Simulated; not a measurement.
# SiH₄O (singlet): correlated methods under varied settings at distance O1–H3 along a hydrogen transfer = 1.258 Å

What do other methods and options give for SiH₄O (singlet) at this geometry, and how long do they take?

Computed with an electronic-structure code, Gaussian basis. Level: the settings change from run to run.

7 further runs of the same task are left out: 2 for a mislabelled method, 5 that didn't finish.

### 1 The system

The geometry derives from fragments relaxed apart (PBE0/def2-TZVP) and kept rigid, so it is no stationary point. A hydrogen atom is moved between rigid fragments.

6 atoms, charge 0, spin multiplicity 1.

Atoms are counted from 1 here; the program's logs count them from 0.

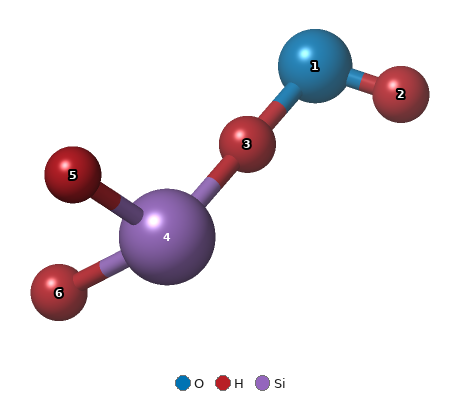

The structure; oxygen blue, hydrogen red, silicon purple; atoms are numbered from 1 in the order of the file.

### 2 CCSD(T) on RHF/def2-SVPD

File in.yaml:

```yaml
crystal:
  periodic: [false, false, false]
  atoms:
    - {symbol: O, position_ang: [-1.765903, 0.017219, 0.000000]}
    - {symbol: H, position_ang: [-2.015213, 0.943795, 0.000000]}
    - {symbol: H, position_ang: [-0.507903, 0.017219, 0.000000]}
    - {symbol: Si, position_ang: [0.982097, 0.017219, 0.000000]}
    - {symbol: H, position_ang: [1.594277, -0.857065, 1.090012]}
    - {symbol: H, position_ang: [1.594277, -0.857065, -1.090012]}
basis:
  gaussian: {orbitals: def2-SVPD}
magnetization: {spin_polarized: false}
correlation: {method: ccsd_t, electrons: valence}
```

Launch:

```sh
> dft run in.yaml --threads 1 --pin off --events-out ev --progress --plain --max-ram 2393MiB
```

The log of the run:

```text
Functional definition: HF
  name "HF"
  cite "Fock, Z. Phys. 61, 126 (1930) doi:10.1007/BF01340294"
  parent pbe
  exchange = exact_x
  correlation = 0
767 factors; integrals over basis functions are off by at most 1.1e-3 eV
mean field evaluation 1: about -9949.3345 eV, gradient 4.3e1 eV
mean field evaluation 2: about -9949.3354 eV, gradient 4.3e1 eV
mean field evaluation 4: about -9953.6983 eV, gradient 3.2e0 eV
mean field evaluation 8: about -9953.8162 eV, gradient 3.1e-1 eV
mean field evaluation 16: about -9953.6974 eV, gradient 3.2e0 eV
mean field evaluation 32: about -9948.9027 eV, gradient 7.3e-2 eV
mean field -9953.81819179 eV, -365.7960716079 hartree, gradient 1.7e-6 eV, S^2 0.000000; 0 other end points of the search recorded, 0 dependent functions left out; unrestricted orbitals would lower it
6 core orbitals not correlated: weight in the atoms' cores, before any rotation towards them, 1.000 or more for the frozen orbitals, at most 0.000 for the correlated occupied ones
reference -9953.81819179 eV, -365.7960716079 hartree; 7, 7 occupied and 66, 66 virtual orbitals, 767 factors
second order -9.42532734 eV of doubles, -0.00000000 eV of singles
cycle   1  -9.64697176 eV  change   -2.2e-1 eV  update   1.2e-1
cycle   2  -10.01107804 eV  change   -3.6e-1 eV  update   5.4e-2
cycle   3  -10.19321579 eV  change   -1.8e-1 eV  update   3.3e-2
cycle   4  -10.19841271 eV  change   -5.2e-3 eV  update   1.2e-2
cycle   5  -10.19566780 eV  change    2.7e-3 eV  update   7.6e-3
cycle   6  -10.20022584 eV  change   -4.6e-3 eV  update   3.5e-3
cycle   7  -10.20022472 eV  change    1.1e-6 eV  update   2.0e-3
cycle   8  -10.19969332 eV  change    5.3e-4 eV  update   1.1e-3
cycle   9  -10.20026355 eV  change   -5.7e-4 eV  update   5.5e-4
cycle  10  -10.20039877 eV  change   -1.4e-4 eV  update   2.4e-4
cycle  11  -10.20024175 eV  change    1.6e-4 eV  update   1.1e-4
cycle  12  -10.20029100 eV  change   -4.9e-5 eV  update   4.9e-5
cycle  13  -10.20029577 eV  change   -4.8e-6 eV  update   2.2e-5
cycle  14  -10.20030746 eV  change   -1.2e-5 eV  update   1.0e-5
cycle  15  -10.20031401 eV  change   -6.5e-6 eV  update   4.3e-6
perturbative correction -0.41680357 eV, -0.0153172488 hartree
Total energy: -9964.43530937 eV, -366.1862434825 hartree
```

Run time: 2.3 s. Hardware: 1 thread of Intel Xeon Platinum 8375C at 2.90GHz, shared host.

From the report: correlation -10.6171 eV; T1 0.026; largest double amplitude 0.16.

### 3 BCCD on RHF/cc-pVDZ

Edit in.yaml of step 2 so:

```diff
@@ -10,4 +10,5 @@
 basis:
-  gaussian: {orbitals: def2-SVPD}
+  gaussian: {orbitals: cc-pVDZ}
 magnetization: {spin_polarized: false}
-correlation: {method: ccsd_t, electrons: valence}
+correlation: {method: bccd, electrons: outside_noble_gas}
+output: {forces: true}
```

Same command.

The log of the run:

```text
Functional definition: HF
  name "HF"
  cite "Fock, Z. Phys. 61, 126 (1930) doi:10.1007/BF01340294"
  parent pbe
  exchange = exact_x
  correlation = 0
485 factors; integrals over basis functions are off by at most 1.4e-3 eV
mean field evaluation 1: about -9953.6081 eV, gradient 4.0e1 eV
mean field evaluation 2: about -9953.6094 eV, gradient 4.0e1 eV
mean field evaluation 4: about -9957.6059 eV, gradient 3.0e0 eV
mean field evaluation 8: about -9957.7328 eV, gradient 3.0e-1 eV
mean field evaluation 16: about -9957.6936 eV, gradient 1.5e0 eV
mean field -9957.73431355 eV, -365.9399864282 hartree, gradient 4.2e-6 eV, S^2 0.000000; 0 other end points of the search recorded, 0 dependent functions left out; unrestricted orbitals would lower it
mean field evaluation 32: about -9958.7073 eV, gradient 1.0e-1 eV
6 core orbitals not correlated: weight in the atoms' cores, before any rotation towards them, 1.000 or more for the frozen orbitals, at most 0.000 for the correlated occupied ones
reference -9957.73431355 eV, -365.9399864282 hartree; 7, 7 occupied and 39, 39 virtual orbitals, 485 factors
second order -8.83472277 eV of doubles, -0.00000000 eV of singles
cycle   1  -9.21867496 eV  change   -3.8e-1 eV  update   1.0e-1
cycle   2  -9.53261903 eV  change   -3.1e-1 eV  update   4.9e-2
cycle   3  -9.70321365 eV  change   -1.7e-1 eV  update   3.5e-2
cycle   4  -9.70136359 eV  change    1.9e-3 eV  update   1.4e-2
cycle   5  -9.69554272 eV  change    5.8e-3 eV  update   7.8e-3
cycle   6  -9.69786673 eV  change   -2.3e-3 eV  update   2.9e-3
cycle   7  -9.69669048 eV  change    1.2e-3 eV  update   1.4e-3
cycle   8  -9.69622472 eV  change    4.7e-4 eV  update   5.9e-4
cycle   9  -9.69658334 eV  change   -3.6e-4 eV  update   3.1e-4
cycle  10  -9.69662401 eV  change   -4.1e-5 eV  update   1.3e-4
cycle  11  -9.69659309 eV  change    3.1e-5 eV  update   7.0e-5
cycle  12  -9.69663049 eV  change   -3.7e-5 eV  update   3.0e-5
cycle  13  -9.69663136 eV  change   -8.7e-7 eV  update   1.2e-5
cycle  14  -9.69663620 eV  change   -4.8e-6 eV  update   6.2e-6
cycle  15  -9.69664022 eV  change   -4.0e-6 eV  update   2.0e-6
the calculation of the forces begins
Total energy: -9967.43095376 eV, -366.2963313835 hartree
Atom 0 at    -1.765903     0.017219     0.000000 Å, force     1.753194    -1.946357     0.000000 eV/Å
Atom 1 at    -2.015213     0.943795     0.000000 Å, force     0.643604     0.833027     0.000000 eV/Å
Atom 2 at    -0.507903     0.017219     0.000000 Å, force    -6.073274     1.454468    -0.000000 eV/Å
Atom 3 at     0.982097     0.017219     0.000000 Å, force     4.074774    -0.765822    -0.000000 eV/Å
Atom 4 at     1.594277    -0.857065     1.090012 Å, force    -0.199149     0.212342     0.131228 eV/Å
Atom 5 at     1.594277    -0.857065    -1.090012 Å, force    -0.199149     0.212342    -0.131228 eV/Å
Dipole moment:     0.281226     0.344829    -0.000000 e Å
```

Wall time 2.1 s (1 thread of Intel Xeon Platinum 8375C at 2.90GHz, shared host).

From the report: correlation -9.6966 eV; largest double amplitude 0.18.

### 4 HF/STO-3G

Edit in.yaml of step 3 so:

```diff
@@ -10,5 +10,5 @@
 basis:
-  gaussian: {orbitals: cc-pVDZ}
-magnetization: {spin_polarized: false}
-correlation: {method: bccd, electrons: outside_noble_gas}
-output: {forces: true}
+  gaussian: {orbitals: STO-3G}
+magnetization: {spin_polarized: true, initial_magnetization: 0}
+hamiltonian: {xc: hf}
+output: {orbitals: {seedname: orbitals}}
```

The command is unchanged.

The log of the run:

```text
Functional definition: HF
  name "HF"
  cite "Fock, Z. Phys. 61, 126 (1930) doi:10.1007/BF01340294"
  parent pbe
  exchange = exact_x
  correlation = 0
215 factors; integrals over basis functions are off by at most 3.4e-5 eV
mean field evaluation 1: about -9833.8337 eV, gradient 2.1e1 eV
mean field evaluation 2: about -9833.8975 eV, gradient 2.1e1 eV
mean field evaluation 4: about -9837.9419 eV, gradient 1.6e0 eV
mean field evaluation 8: about -9838.0086 eV, gradient 7.6e-2 eV
mean field evaluation 16: about -9839.2991 eV, gradient 1.2e-1 eV
mean field evaluation 32: about -9838.1085 eV, gradient 3.0e-4 eV
mean field evaluation 64: about -9837.8974 eV, gradient 4.0e0 eV
mean field -9839.29351911 eV, -361.5873675147 hartree, gradient 1.1e-5 eV, S^2 0.872315; 3 other end points of the search recorded, 0 dependent functions left out
reference -9839.29351911 eV, -361.5873675147 hartree; 13, 13 occupied and 5, 5 virtual orbitals, 215 factors
Total energy: -9839.29351911 eV, -361.5873675147 hartree
```

Run time: 0.18 s. Hardware: 1 thread of Intel Xeon Platinum 8375C at 2.90GHz, shared host.

From the report: ⟨S²⟩ of the determinant 0.872 (pure singlet: 0.00). The determinant is far from a pure spin state, so its energy mixes those of several spin states (harmless only where they are near-degenerate, as at dissociation).

### 5 NEVPT4(SD)(4,4)/STO-3G

Edit in.yaml of step 4 so:

```diff
@@ -10,5 +10,3 @@
 basis:
-  gaussian: {orbitals: STO-3G}
-magnetization: {spin_polarized: true, initial_magnetization: 0}
-hamiltonian: {xc: hf}
-output: {orbitals: {seedname: orbitals}}
+  gaussian: {orbitals: STO-3G, point_charges: [{charge: 1.00, position_ang: [5.181, -0.965, -0.259]}]}
+correlation: {method: fic_nevpt4_sd, electrons: all, active_space: {window: {electrons: 4, orbitals: 4}}}
```

Launched as before.

The log of the run:

```text
Functional definition: HF
  name "HF"
  cite "Fock, Z. Phys. 61, 126 (1930) doi:10.1007/BF01340294"
  parent pbe
  exchange = exact_x
  correlation = 0
215 factors; integrals over basis functions are off by at most 3.4e-5 eV
mean field evaluation 1: about -9833.9952 eV, gradient 2.9e1 eV
mean field evaluation 2: about -9834.0559 eV, gradient 2.9e1 eV
mean field evaluation 4: about -9837.8832 eV, gradient 2.2e0 eV
mean field evaluation 8: about -9837.9513 eV, gradient 1.0e-3 eV
mean field -9837.95133290 eV, -361.5380430813 hartree, gradient 1.6e-6 eV, S^2 0.000000; 0 other end points of the search recorded, 0 dependent functions left out; unrestricted orbitals would lower it
reference -9837.95133290 eV, -361.5380430813 hartree; 13, 13 occupied and 5, 5 virtual orbitals, 215 factors
state -9840.35035225 eV, -361.6262054161 hartree
state -9840.35035225 eV, -361.6262054161 hartree; corrected -9842.21330211 eV, -361.6946675607 hartree
state -9840.16561726 eV, -361.6194165306 hartree
state -9840.16561726 eV, -361.6194165306 hartree; corrected -9842.19693743 eV, -361.6940661699 hartree
state -9840.35035225 eV, -361.6262054161 hartree; corrected -9842.21330211 eV, -361.6946675607 hartree
state -9840.17502663 eV, -361.6197623183 hartree
state -9840.17502663 eV, -361.6197623183 hartree; corrected -9842.21789389 eV, -361.6948363054 hartree
state -9840.17502663 eV, -361.6197623183 hartree; corrected -9842.21789389 eV, -361.6948363054 hartree
the orbitals are reached from a further start. From the first start the search ends at -9840.34994161 eV, -361.6261903254 hartree
WARN: the results are in doubt because another end's mean lies 0.175 eV lower, and its corrected mean 0.005 eV higher
Total energy: -9842.21789389 eV, -361.6948363054 hartree
In doubt: another end's mean lies 0.175 eV lower, and its corrected mean 0.005 eV higher
```

It took 0.51 s on 1 thread of Intel Xeon Platinum 8375C at 2.90GHz, shared host.

From the report: 36 determinants; active occupations 1.97, 1.66, 0.33, 0.03. Mind the lines of doubt at the end of the log.

### 6 MP2 on RHF/cc-pVDZ

Edit in.yaml of step 5 so:

```diff
@@ -10,3 +10,5 @@
 basis:
-  gaussian: {orbitals: STO-3G, point_charges: [{charge: 1.00, position_ang: [5.181, -0.965, -0.259]}]}
-correlation: {method: fic_nevpt4_sd, electrons: all, active_space: {window: {electrons: 4, orbitals: 4}}}
+  gaussian: {orbitals: cc-pVDZ}
+magnetization: {spin_polarized: false}
+correlation: {method: mp2, electrons: outside_noble_gas}
+output: {forces: true}
```

Same command.

The log of the run:

```text
Functional definition: HF
  name "HF"
  cite "Fock, Z. Phys. 61, 126 (1930) doi:10.1007/BF01340294"
  parent pbe
  exchange = exact_x
  correlation = 0
485 factors; integrals over basis functions are off by at most 1.4e-3 eV
mean field evaluation 1: about -9953.6081 eV, gradient 4.0e1 eV
mean field evaluation 2: about -9953.6094 eV, gradient 4.0e1 eV
mean field evaluation 4: about -9957.6059 eV, gradient 3.0e0 eV
mean field evaluation 8: about -9957.7328 eV, gradient 3.0e-1 eV
mean field -9957.73431355 eV, -365.9399864282 hartree, gradient 4.2e-6 eV, S^2 0.000000; 0 other end points of the search recorded, 0 dependent functions left out; unrestricted orbitals would lower it
mean field evaluation 16: about -9958.6381 eV, gradient 2.3e0 eV
6 core orbitals not correlated: weight in the atoms' cores, before any rotation towards them, 1.000 or more for the frozen orbitals, at most 0.000 for the correlated occupied ones
reference -9957.73431355 eV, -365.9399864282 hartree; 7, 7 occupied and 39, 39 virtual orbitals, 485 factors
second order -8.83472277 eV of doubles, -0.00000000 eV of singles
the calculation of the forces begins
Total energy: -9966.56903632 eV, -366.2646565017 hartree
Atom 0 at    -1.765903     0.017219     0.000000 Å, force     1.809020    -2.234309    -0.000000 eV/Å
Atom 1 at    -2.015213     0.943795     0.000000 Å, force     0.683272     1.027474     0.000000 eV/Å
Atom 2 at    -0.507903     0.017219     0.000000 Å, force    -5.978769     1.599597     0.000000 eV/Å
Atom 3 at     0.982097     0.017219     0.000000 Å, force     3.897240    -0.907968    -0.000000 eV/Å
Atom 4 at     1.594277    -0.857065     1.090012 Å, force    -0.205381     0.257603     0.083515 eV/Å
Atom 5 at     1.594277    -0.857065    -1.090012 Å, force    -0.205381     0.257603    -0.083515 eV/Å
Dipole moment:     0.308994     0.339585    -0.000000 e Å
```

It took 0.6 s on 1 thread of Intel Xeon Platinum 8375C at 2.90GHz, shared host.

### 7 HF/cc-pVDZ

Edit in.yaml of step 6 so:

```diff
@@ -12,3 +12,4 @@
 magnetization: {spin_polarized: false}
-correlation: {method: mp2, electrons: outside_noble_gas}
-output: {forces: true}
+hamiltonian: {xc: hf}
+scf: {lower_state_search: off}
+output: {forces: true, orbitals: {seedname: orbitals}}
```

The command is unchanged.

The log of the run:

```text
Functional definition: HF
  name "HF"
  cite "Fock, Z. Phys. 61, 126 (1930) doi:10.1007/BF01340294"
  parent pbe
  exchange = exact_x
  correlation = 0
these checks for a lower state are left out or cut short: stability, starts, cluster_reference, orbital_swaps, neighbouring_geometries, increment
485 factors; integrals over basis functions are off by at most 1.4e-3 eV
mean field evaluation 1: about -9953.6081 eV, gradient 4.0e1 eV
mean field evaluation 2: about -9953.6094 eV, gradient 4.0e1 eV
mean field evaluation 4: about -9957.6059 eV, gradient 3.0e0 eV
mean field evaluation 8: about -9957.7328 eV, gradient 3.0e-1 eV
mean field -9957.73431355 eV, -365.9399864282 hartree, gradient 4.2e-6 eV, S^2 0.000000; 0 other end points of the search recorded, 0 dependent functions left out
the calculation of the forces begins
reference -9957.73431355 eV, -365.9399864282 hartree; 13, 13 occupied and 39, 39 virtual orbitals, 485 factors
Total energy: -9957.73431355 eV, -365.9399864282 hartree
Atom 0 at    -1.765903     0.017219     0.000000 Å, force     3.056410    -0.854324     0.000000 eV/Å
Atom 1 at    -2.015213     0.943795     0.000000 Å, force     0.792142    -0.305975     0.000000 eV/Å
Atom 2 at    -0.507903     0.017219     0.000000 Å, force    -8.455367     1.810319    -0.000000 eV/Å
Atom 3 at     0.982097     0.017219     0.000000 Å, force     4.934695    -1.390372    -0.000000 eV/Å
Atom 4 at     1.594277    -0.857065     1.090012 Å, force    -0.163940     0.370176     0.076980 eV/Å
Atom 5 at     1.594277    -0.857065    -1.090012 Å, force    -0.163940     0.370176    -0.076980 eV/Å
Dipole moment:     0.478241     0.367372    -0.000000 e Å
Checks for a lower state left out: stability, starts, cluster_reference, orbital_swaps, neighbouring_geometries, increment
```

It took 0.36 s on 1 thread of Intel Xeon Platinum 8375C at 2.90GHz, shared host.

### 8 CISD/cc-pVDZ

Edit in.yaml of step 7 so:

```diff
@@ -11,5 +11,3 @@
   gaussian: {orbitals: cc-pVDZ}
-magnetization: {spin_polarized: false}
-hamiltonian: {xc: hf}
+correlation: {active_space: {ras: {orbitals: [7, 0, 39], electrons: 14, max_holes: 2, max_particles: 2}, fixed_orbitals: true}}
 scf: {lower_state_search: off}
-output: {forces: true, orbitals: {seedname: orbitals}}
```

Launched as before.

The log of the run:

```text
Functional definition: HF
  name "HF"
  cite "Fock, Z. Phys. 61, 126 (1930) doi:10.1007/BF01340294"
  parent pbe
  exchange = exact_x
  correlation = 0
these checks for a lower state are left out or cut short: stability, starts, cluster_reference, orbital_swaps, neighbouring_geometries, increment
485 factors; integrals over basis functions are off by at most 1.4e-3 eV
mean field evaluation 1: about -9953.6081 eV, gradient 4.0e1 eV
mean field evaluation 2: about -9953.6094 eV, gradient 4.0e1 eV
mean field evaluation 4: about -9957.6059 eV, gradient 3.0e0 eV
mean field evaluation 8: about -9957.7328 eV, gradient 3.0e-1 eV
mean field -9957.73431355 eV, -365.9399864282 hartree, gradient 4.2e-6 eV, S^2 0.000000; 0 other end points of the search recorded, 0 dependent functions left out
reference -9957.73431355 eV, -365.9399864282 hartree; 13, 13 occupied and 39, 39 virtual orbitals, 485 factors
state -9966.43830145 eV, -366.2598520839 hartree
Total energy: -9966.43830145 eV, -366.2598520839 hartree
Checks for a lower state left out: stability, starts, cluster_reference, orbital_swaps, neighbouring_geometries, increment
```

Run time: 1.5 s. Hardware: 1 thread of Intel Xeon Platinum 8375C at 2.90GHz, shared host.

From the report: 53,964 determinants.

### 9 The runs in one table

Where basis and cores are those of an earlier RCCSDT(Q)/cc-pVDZ run (-9967.8901 eV), and the state is the same kind, the miss against it is given. † marks a result that the program doubts.

```csv
level,correlated,functions,energy (eV),from RCCSDT(Q) (meV),time
CCSD(T) on RHF/def2-SVPD,valence,79,-9964.4353,,2.3 s
BCCD on RHF/cc-pVDZ,outside noble gas,52,-9967.4310,459.2,2.1 s
HF/STO-3G,,18,-9839.2935,,0.18 s
"NEVPT4(SD)(4,4)/STO-3G (beside a point charge) †",all,18,-9842.2179,,0.51 s
MP2 on RHF/cc-pVDZ,outside noble gas,52,-9966.5690,1321.1,0.6 s
HF/cc-pVDZ,,52,-9957.7343,10155.8,0.36 s
CISD/cc-pVDZ,outside noble gas,52,-9966.4383,1451.8,1.5 s
```

### 10 What came out

| quantity | value |
| --- | --- |
| runs | 7 |
| quickest | HF/STO-3G, 0.18 s |
| slowest | CCSD(T) on RHF/def2-SVPD, 2.3 s |

What this shows: Total energies in different bases, with other cores or another treatment of relativity can't be set against each other. CCSD(T) on RHF/def2-SVPD took 13 times as long as HF/STO-3G; the jobs differ in more than the method. Among the correlated runs with a miss given, it spans +459 to +1452 meV. Hartree-Fock, CASSCF and CASCI lack dynamic correlation by design.
